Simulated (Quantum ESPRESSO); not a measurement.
# Which axis? Three views of HgPd

HgPd, tetragonal, space group P4/mmm (No. 123), with a = 3.017 Å and c = 3.737 Å. This is the relaxed structure, by PBEsol in Quantum ESPRESSO.

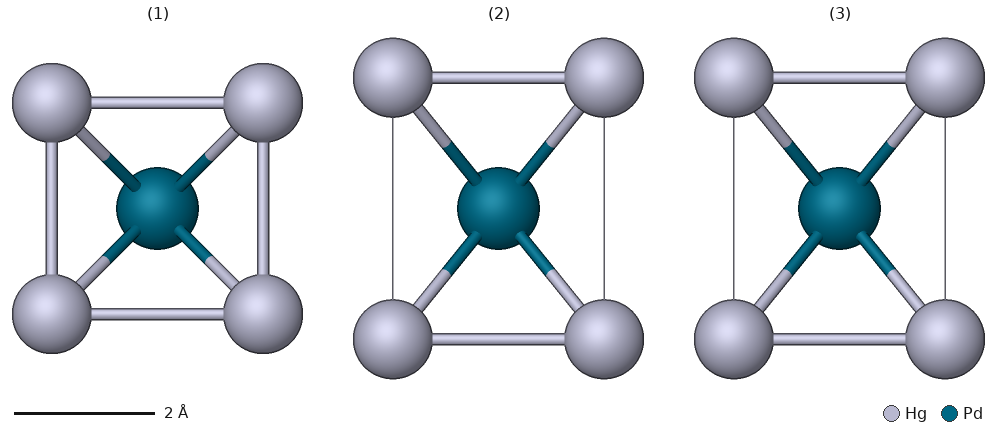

## Exercises

1. Which panel looks down c?

## Answers

1. Panel (1). Down c the outline of a tetragonal cell is a square, 3.02 Å on a side. The other two show rectangles of 3.02 by 3.74 Å.

Atoms that lie behind one another merge in such a view: the 9 balls drawn show at 5 places down a, 5 places down b and 5 places down c.

Run time: 44 s on 4 MPI ranks of Arm Neoverse V2, shared host (Quantum ESPRESSO's pw.x, cell relaxation, PBEsol, HgPd, 2 atoms, k-mesh 11×11×9, cutoff 544.2 eV).

[This study's Quantum ESPRESSO runs used version 7.5.]
